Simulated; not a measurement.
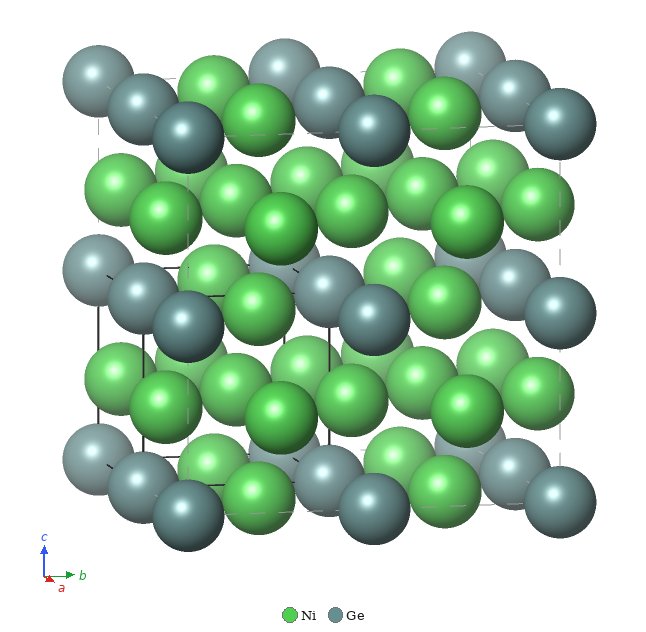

Crystal structure, spheres-only style, seen slightly off an axis. The structure is repeated 2×2×2 times; solid lines mark one conventional unit cell. Cell: a = 3.752 Å, b = 3.752 Å, c = 3.752 Å, α = 90.00°, β = 90.00°, γ = 90.00°.

- The material is Ni$_{3}$Ge.
- Space group Pm-3m (No. 221), lattice primitive cubic.
- Its structure type: Cu₃Au (L1₂) type.
- One cell contains 3 Ni, 1 Ge, 4 atoms in all.
- Each Ni has eight Ni and four Ge in a cuboctahedral arrangement (about 2.7 Å to Ni, 2.7 Å to Ge). The coordination shell of Ge holds twelve Ni in a cuboctahedral arrangement at about 2.7 Å.

The structure comes from a structure listed in the Materials Project. The cell was then strained or its atoms displaced on purpose. It was run through an electronic-structure code as a DFT input.

At this level of theory the run's own cell isn't at rest (stretched, at -30 GPa), so its distances can differ from those at equilibrium, the more so the softer the solid.

The run behind this (4 atoms in its input) needed 57 s of wall time on 2 threads of Arm Neoverse V2, with a peak memory of 0.7 GiB. The host was shared with other jobs. The program was a development build.
